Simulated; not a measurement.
# Si: vibrational heat capacity

Si in the cubic space group Fd3̄m, with a = 5.402 Å. The phonons behind the curve were computed with LDA by linear response on a 4 × 4 × 4 mesh of wavevectors (a plane-wave cutoff of 420 eV and 12 × 12 × 12 k-points), at the computed lattice constants.

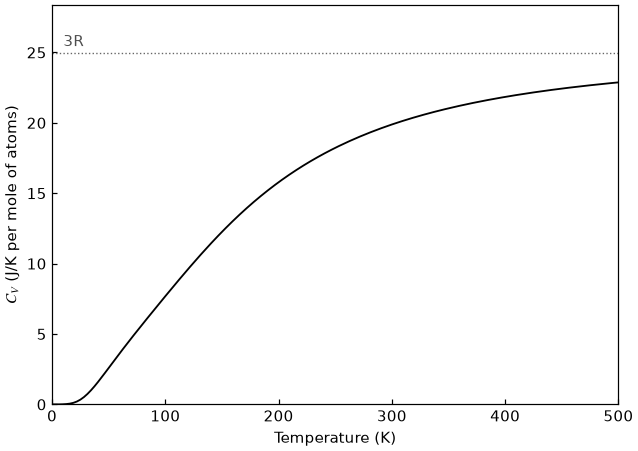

At 300 K the heat capacity is 19.9 J/K per mole of atoms, 80 % of the classical 3R = 24.9. Half of 3R is reached at 153 K and 90 % at 452 K. The highest phonon frequency is 513 cm⁻¹, which corresponds to 738 K: far below that temperature the stiffest modes are hardly excited. All of this is harmonic, at constant volume.

The crystal structure behind this run, an ordinary form of Si, was measured under non-ambient conditions.

The run (DFPT phonons, LDA, Si, 2 atoms, k-mesh 12×12×12, cutoff 420 eV, q-mesh 4×4×4) took 33 s on 4 threads of Intel Xeon Platinum 8488C (Sapphire Rapids), shared host.
